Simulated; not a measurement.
# The hydrogen interstitial H_i (bond centre, by Br) in KBr (Fm-3m) at charge −1, part 2 of 2

Aim: the structure, spin and electronic states of H_i (bond centre, by Br) in KBr (Fm-3m) with charge −1. The model is a cell of 54 host atoms with 1 H put in.

Plane-wave PAW DFT, PBEsol; relaxation and single points of a defect supercell at fixed charge in a uniform background.

So far: The starting structure; Relaxation, PBEsol.

## 2. Relaxation, PBEsol (continued)

Level of this step: plane-wave PAW DFT, PBEsol; relaxation of all atoms of a defect supercell at fixed charge in a uniform background; PAW set soft_1.

The steps of the relaxation:

| step | energy less that of the first step (eV) | largest force component (eV/Å) |
| --- | --- | --- |
| 1 | 0.0000 | 4.7216 |
| 2 | -1.0597 | 2.3844 |
| 3 | -1.8022 | 1.7493 |
| 4 | -2.2674 | 0.9556 |
| 5 | -2.6956 | 0.6043 |
| 6 | -3.0179 | 0.4173 |
| 7 | -3.1949 | 0.3448 |
| 8 | -3.2963 | 0.2301 |
| 9 | -3.3895 | 0.2352 |
| 10 | -3.4884 | 0.3208 |
| 11 | -3.5918 | 0.3244 |
| 12 | -3.7005 | 0.2582 |
| 13 | -3.8172 | 0.1975 |
| 14 | -3.9420 | 0.1734 |
| 15 | -4.0514 | 0.1498 |
| 16 | -4.1402 | 0.0566 |
| 17 | -4.1597 | 0.0445 |
| 18 | -4.1633 | 0.0027 |

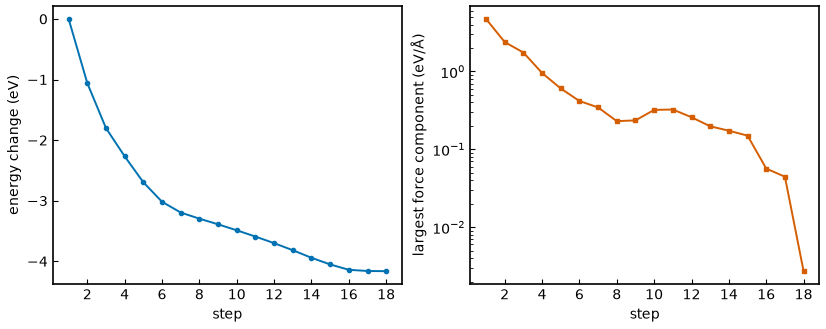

Energy and largest force along the relaxation.

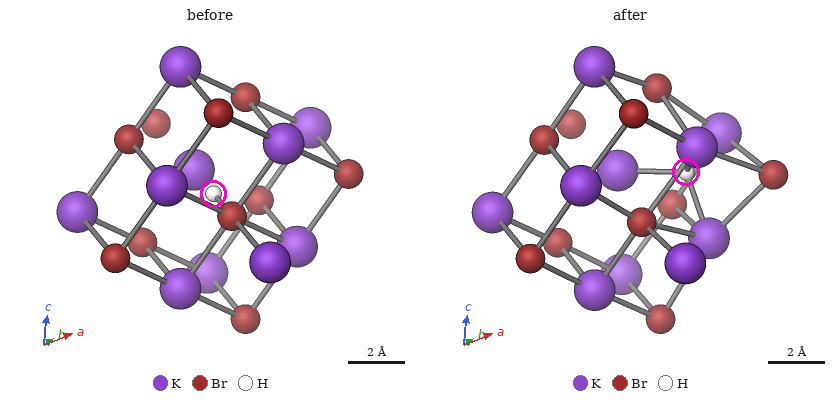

Before and after: the atoms that start within 5 Å of the centre. H55, which moves most, is ringed if it is among them. Bonds to atoms that aren't drawn are left out.

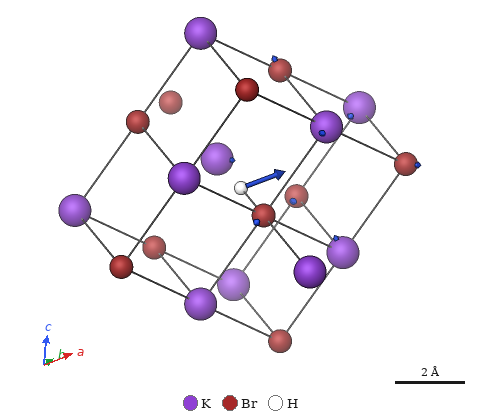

Displacements in the relaxation from the typed sites near the centre, scaled; the longest in the cell stands for 2.28 Å. Bonds to atoms that aren't drawn are left out.

The atoms that moved most (Å, from the sites as typed, ahead of the random displacement):

| atom | dx | dy | dz | length |
| --- | --- | --- | --- | --- |
| H55 | 0.050 | 1.611 | 1.611 | 2.279 |
| Br28 | -0.211 | -0.242 | -0.243 | 0.403 |
| Br34 | 0.210 | -0.247 | 0.183 | 0.372 |
| Br30 | 0.211 | 0.182 | -0.247 | 0.372 |
| K53 | -0.186 | -0.215 | -0.215 | 0.357 |
| Br46 | -0.217 | 0.182 | 0.182 | 0.336 |
| K47 | 0.189 | -0.216 | 0.159 | 0.328 |
| K51 | 0.188 | 0.159 | -0.216 | 0.328 |

The largest force component ends at 0.0027 eV/Å, within the tolerance of 0.02 eV/Å. The energy fell by 4.16 eV, counted from the randomly displaced start.

Neighbours of H55 at the end:

| atom | distance (Å) |
| --- | --- |
| K53 | 2.509 |
| K47 | 2.512 |
| K51 | 2.512 |
| K35 | 2.513 |
| Br46 | 3.203 |
| Br30 | 3.204 |
| Br34 | 3.204 |
| Br28 | 3.209 |

## 3. Single point

Defect states can disperse in a cell of this size, so the energy is taken again at a 2×2×2 shifted mesh, on the relaxed structure. This run also reports how far each state near the gap is spread.

The sampling is now a 2×2×2 shifted mesh.

File qm1.point/input.yaml:

```yaml
crystal:
  checkpoint: "../qm1.relax.run"
  host: checkpoint
total_charge: -1
basis:
  ecutwfc: 420
  xc_grid: 2
hamiltonian:
  xc: pbesol
  pseudopotentials: { kind: paw, paw: { folder: soft_1 }, xc_functional: pbe }
kpoints:
  mp_grid: { grid: [2, 2, 2], shift: [0.5, 0.5, 0.5] }
scf:
  occupations: { method: fermi_dirac, width: 0.01 }
  max_iter: 100
output:
  forces: true
  eigenvalues: true
  charged_corrections:
    epsilon: 2.62
    static_epsilon: 5.31
    defect_position: [0.419058, 0.580942, 0.580942]
  eigenstates: { localisation: true }
  populations: true
  band_densities: [{ bands: [v1, v1] }, { bands: [c1, c1] }]
  write_density: true
  write_potential: true
  volumetric_format: npy
checkpoint:
  read: "../qm1.relax.run"
  write: "../qm1.point.run"
  compress: false
  write_wavefunctions: false
  write_every: 100000
```

The run is started by

```sh
> dft run input.yaml --threads 8 --pin off --max-ram 15073MiB --backend cpu --events-out ev --progress --plain --runs-dir out
```

Numbers of over 12 decimals in the logs are rounded to 6 here.

Output:

```text
[...]
crystal.checkpoint: the structure is that of <dir>, a `relax` run, at its step 18: its result, under pbesol at a charge of -1 e; 55 atoms read, 0 with a starting moment; crystal.structure_sha256 for this input is
[...]
Crystal: 55 atoms, lattice volume = 1896.768 Å³
Basis set: ecut = 420 eV, 37117 PW (Γ), exchange–correlation on 192×192×192 points (8 copies of the dense FFT grid, shifted against one another)
Bands: 272, of which v1, the nominal top of the filled ones, is band 217 counted from 1 (216 counted from 0)
Symmetry: 1 space group operations
[...]
k-points: 4 of 8 (time reversal used)
[...]
Stability of the state it starts from, as read at its close in the unpolarized treatment: not read negative (Ritz values of 1 − χ₀K, real part plus size of imaginary part, from 1.0 to 2.1, by its mixing steps under no symmetry)
[...]
iter 1 solved again at ethr=1.13e-7 eV; its pass at ethr=3.10e-3 eV (dr2=4.91e-4 eV) is discarded
[...]
SCF iter   5: F=-114921.740442 eV  HF=-114921.740442 eV  |F-HF|=2.72e-8  |Δ(HF+E_count)|=   2.53e-7  Δρ=8.92e-7  dr2=1.86e-8  ethr=2.30e-11  ⟨swp⟩=22.5  Hψ=8611  notcnv=0
SCF 1 converged in 5 iterations: F = -114921.740442 eV  dr2 = 1.86e-8
[...]
SCF converged after 5 iterations
Free energy (F): -114921.740442 eV
[...]
Internal energy: -114921.740442 eV  (E = F + TS)
E sigma→0 (E₀):  -114921.740442 eV
Fermi energy:    4.755900 eV
[...]
--- Forces (eV/Å), atoms counted from 1 ---
  atom   1  K     -0.00179160    -0.00064547    -0.00055128
  atom   2  Br    -0.00061148    -0.00057855     0.00001727
  [... 9 atoms left out ...]
  atom  12  Br     0.00081133    -0.00065611    -0.00105592
  [... 3 atoms left out ...]
  atom  16  Br     0.00057717    -0.00071741    -0.00076927
  [... 11 atoms left out ...]
  atom  28  Br    -0.00072667    -0.00119339    -0.00070692
  atom  29  K      0.00004757    -0.00055083     0.00254053
  atom  30  Br     0.00476120     0.00412094     0.00042426
  [... 2 atoms left out ...]
  atom  33  K      0.00051938     0.00123024    -0.00032831
  [... 1 atom left out ...]
  atom  35  K     -0.00454860     0.00369431     0.00405420
  [... 11 atoms left out ...]
  atom  47  K      0.00278638    -0.00397120     0.00271523
  [... 3 atoms left out ...]
  atom  51  K      0.00409408     0.00259970    -0.00443317
  [... 3 atoms left out ...]
  atom  55  H     -0.00270426    -0.00348483    -0.00307537
  max |Σ_I F_I| component: 1.01e-5 eV/Å
--- Charged-cell corrections in eV (Makov–Payne, q = -1.000 e, ε = 2.620 of the electrons, 5.310 with the ions) ---
[...]
E_corr1          = +0.641193  (monopole, q²α_M/2εL)
  F Makov-Payne    = n/a  (the rows are of the electrons' constant alone; dft place-levels tells what screens the charge)
[...]
--- Band table (eV) ---
[...]
[... further k-points left out ...]
--- Löwdin populations: 55 sites ---
  site symbol       q [e]
     0      K      8.2872
     1     Br      7.6657
  [... 9 atoms left out ...]
    11     Br      7.6660
  [... 3 atoms left out ...]
    15     Br      7.6660
  [... 11 atoms left out ...]
    27     Br      7.6664
    28      K      8.2870
    29     Br      7.6664
  [... 2 atoms left out ...]
    32      K      8.2870
  [... 1 atom left out ...]
    34      K      8.2941
  [... 11 atoms left out ...]
    46      K      8.2941
  [... 3 atoms left out ...]
    50      K      8.2941
  [... 3 atoms left out ...]
    54      H      1.6456
  spilling = 0.003724 (of n_electrons = 434.000000)
--- Band densities, each state counted as filled ---
  window                                       electrons  max residual (eV)  cut levels
  bands: [v1, v1]                               2.000000             3.0e-9           0
  bands: [c1, c1]                               2.000000             3.5e-4           0
```

The job ended after 71 s (8 threads of Arm Neoverse V2, shared host; peak memory 8.4 GiB; 9.3 min of CPU time).

Reading the cycles: dr2 is the Hartree energy of the density residual (eV), the measure of convergence; HF is the Harris–Foulkes estimate of the energy, which meets the free energy F at convergence.

Under PBEsol at a 2×2×2 shifted mesh the largest force component on this structure is 0.01 eV/Å.

States next to the filling edge at the first k-point, on the run's own zero (eigenstates.tsv). The participation number counts the atoms that a state is spread over, of 55; bands count from 0.

| spin | band | energy (eV) | occupation | participation | largest share on | share |
| --- | --- | --- | --- | --- | --- | --- |
| both | 211 | 1.079 | 2.00 | 9.5 | Br28 | 0.24 |
| both | 212 | 1.080 | 2.00 | 9.5 | Br28 | 0.24 |
| both | 213 | 1.131 | 2.00 | 5.3 | Br28 | 0.40 |
| both | 214 | 1.199 | 2.00 | 7.8 | Br46 | 0.27 |
| both | 215 | 1.199 | 2.00 | 7.7 | Br34 | 0.28 |
| both | 216 | 3.786 | 2.00 | 1.9 | H55 | 0.72 |
| both | 217 | 5.699 | 0.00 | 53.3 | K7 | 0.02 |
| both | 218 | 6.746 | 0.00 | 52.3 | K5 | 0.03 |
| both | 219 | 7.091 | 0.00 | 49.1 | K45 | 0.03 |
| both | 220 | 7.091 | 0.00 | 49.2 | K29 | 0.03 |
| both | 221 | 7.116 | 0.00 | 48.8 | K1 | 0.03 |

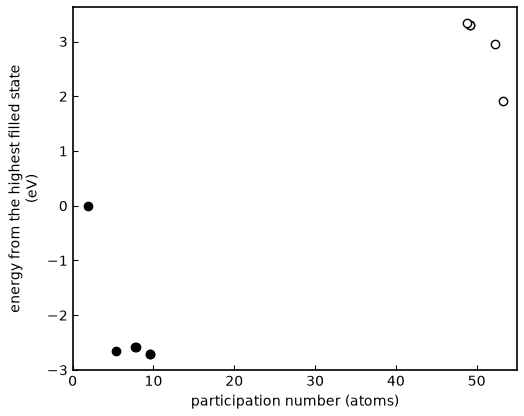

States next to the filling edge at the first k-point: energy against spread. Filled marks are occupied, open marks empty.

Under PBEsol at the first k-point of a 2×2×2 shifted mesh, the highest filled state is spread over 2 of 55 atoms, and the lowest empty one, 1.91 eV above it, is spread over 53 of 55 atoms.

Löwdin populations of the atoms near the centre, and their excess over far atoms of the same element, which can also hold differences between inequivalent host sites (the log counts sites from 0):

| atom | distance from the centre (Å) | electrons | excess |
| --- | --- | --- | --- |
| K35 | 1.51 | 8.294 | 0.008 |
| Br28 | 1.83 | 7.666 | 0.001 |
| H55 | 2.28 | 1.646 | - |
| K47 | 3.37 | 8.294 | 0.008 |
| K51 | 3.37 | 8.294 | 0.008 |
| Br12 | 3.70 | 7.666 | 0.000 |
| Br16 | 3.70 | 7.666 | 0.000 |
| K33 | 3.71 | 8.287 | 0.001 |

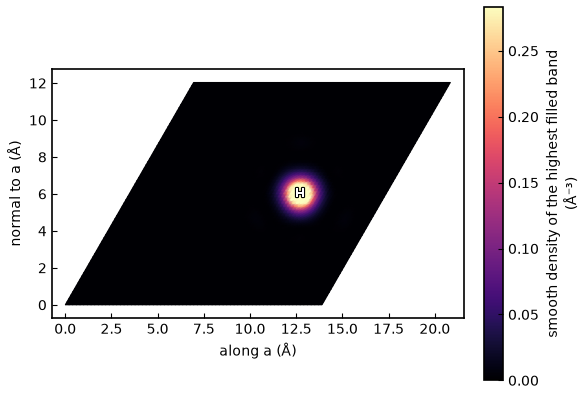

Smooth density of the highest filled band in the ac plane at fractional y = 0.581, through the centre, with atoms of H within 0.45 Å of it.

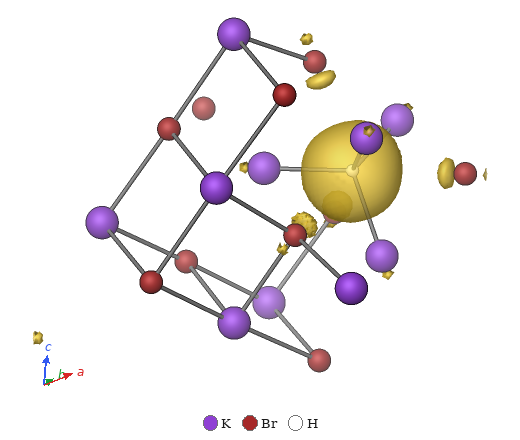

Surface of smooth density of the highest filled band = 0.024 Å⁻³, which holds about 70 % of the integral of its size. Atoms within 5.5 Å of the centre are drawn. Bonds to atoms that aren't drawn are left out.

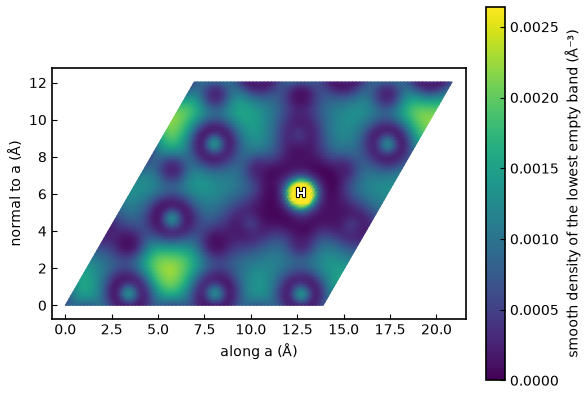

Smooth density of the lowest empty band in the ac plane at fractional y = 0.581, through the centre, with atoms of H within 0.45 Å of it.

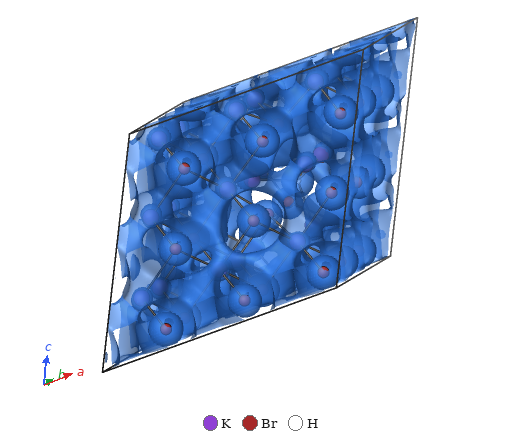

Surface of smooth density of the lowest empty band = 0.0011 Å⁻³, which holds about 70 % of the integral of its size. Bonds to atoms that aren't drawn are left out.

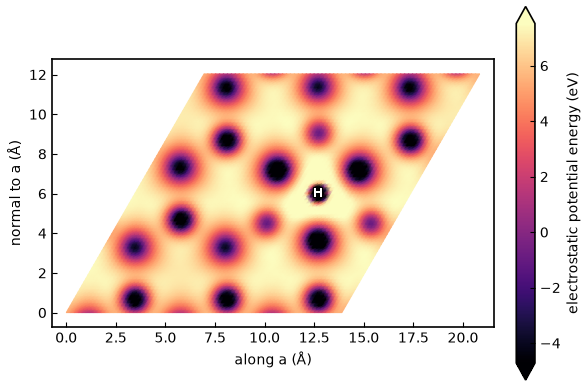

Electrostatic potential energy in the ac plane at fractional y = 0.581, through the centre, with atoms of H within 0.45 Å of it. With pseudopotentials it is smooth inside the atoms' cores, unlike the true potential.

From the caveats of place-levels on the PBEsol run of this state at a 2×2×2 shifted mesh, each cut to its opening words:

- charge −1: its alignment with the host at atomic sites is doubtful: the cell is too small to show whether the defect's potential has decayed: take a larger one
- charge −1: its displacements don't fall off away from the defect: farther atoms stand 0.037 Å off the host's places

## 4. What came out

```json
{
 "charge": "−1",
 "total moment": "none, the run has no spin polarisation",
 "energy gained in the first finished relaxation of this state as set up": "4.16 eV, from the start as set up",
 "largest displacement from the places given at the start": "2.28 Å",
 "neighbours of H55": "K 2.51, K 2.51, K 2.51, K 2.51, Br 3.20, Br 3.20, Br 3.20, Br 3.21 Å",
 "correction by place-levels, image charge and alignment (PBEsol)": "0.28 eV",
 "highest filled state at the first k-point": "spread over 2 of 55 atoms",
 "lowest empty state at the first k-point": "1.91 eV above it, spread over 53 of 55 atoms"
}
```

What this shows: At charge −1 the cell relaxes by 4.16 eV from its start (a figure that depends in part on that start) in its first finished relaxation; after the last one (PBEsol) atoms stand up to 2.28 Å from the places given at the start; at the first k-point the highest filled state is spread over 2 of 55 atoms and the lowest empty one lies 1.91 eV above it. place-levels (PBEsol) holds charge −1 at 0 μB, and puts (0/−1) at 2.77 eV (no change of the lowest state) above the valence top, with a gap of 4.34 eV. The energy fell by 4.163 eV from the randomly displaced start; against the sites as typed, H55 ends farthest off, by 2.28 Å. H55 ends 2.28 Å from where it was put, so the defect's name tells the start alone. Against a neutral run at the same places, place-levels reads the difference in charge as narrow (0.96 Å where it is widest against the cell, wide from 1.96 Å); the carrier so read can be that of either run. Limits: PBEsol makes the gap too small and tends to spread out bound carriers.

[Logs are printed without paths, hosts, clocks, repeated set-up lines and the standing remarks that a program may print on its own settings, such as how far it seeks lower states.]

[Hosts, paths, dates, database ids (printed as entryN), source tags and the programs' standing remarks are cut or masked in the printed files.]

[A defect's name tells the site on which it was built; relaxed atoms can leave that site.]

[For some hosts the program warned that the k-mesh of the response run may be too coarse for force constants and the static dielectric constant; such warnings are not shown here.]
